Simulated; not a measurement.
# Density of states of GaP by PBEsol and LDA

GaP (space group F4̄3m, No. 216), with a = 5.451 Å. The same cell was run with PBEsol and LDA. Each set counts from its own valence-band top. Curves are smoothed (Gaussian, σ = 0.1 eV).

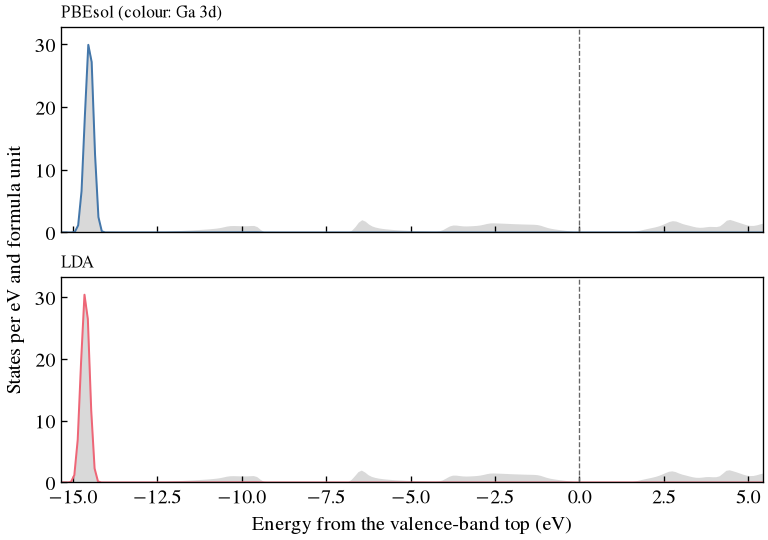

Means are taken over the group of filled bands that holds most of a shell.

| level | gap (eV) | mean energy of filled Ga 3d (eV) | mean energy of filled P 3p (eV) |
| --- | --- | --- | --- |
| PBEsol | 1.48 | −14.52 | −3.00 |
| LDA | 1.45 | −14.64 | −3.01 |

The gaps agree to within 0.03 eV. Counted from the valence-band top, the filled Ga 3d states lie at −14.52 eV on average with PBEsol and at −14.64 eV with LDA.

Values given without a source come from calculations.

Run times and hardware (SCF, bands and DOS, GaP, 2 atoms, k-mesh 10×10×10, cutoff 420 eV, dense mesh 16×16×16), all on 2 threads of Arm Neoverse V2, shared host:

| level | wall time |
| --- | --- |
| PBEsol | 7.5 s |
| LDA | 6.8 s |
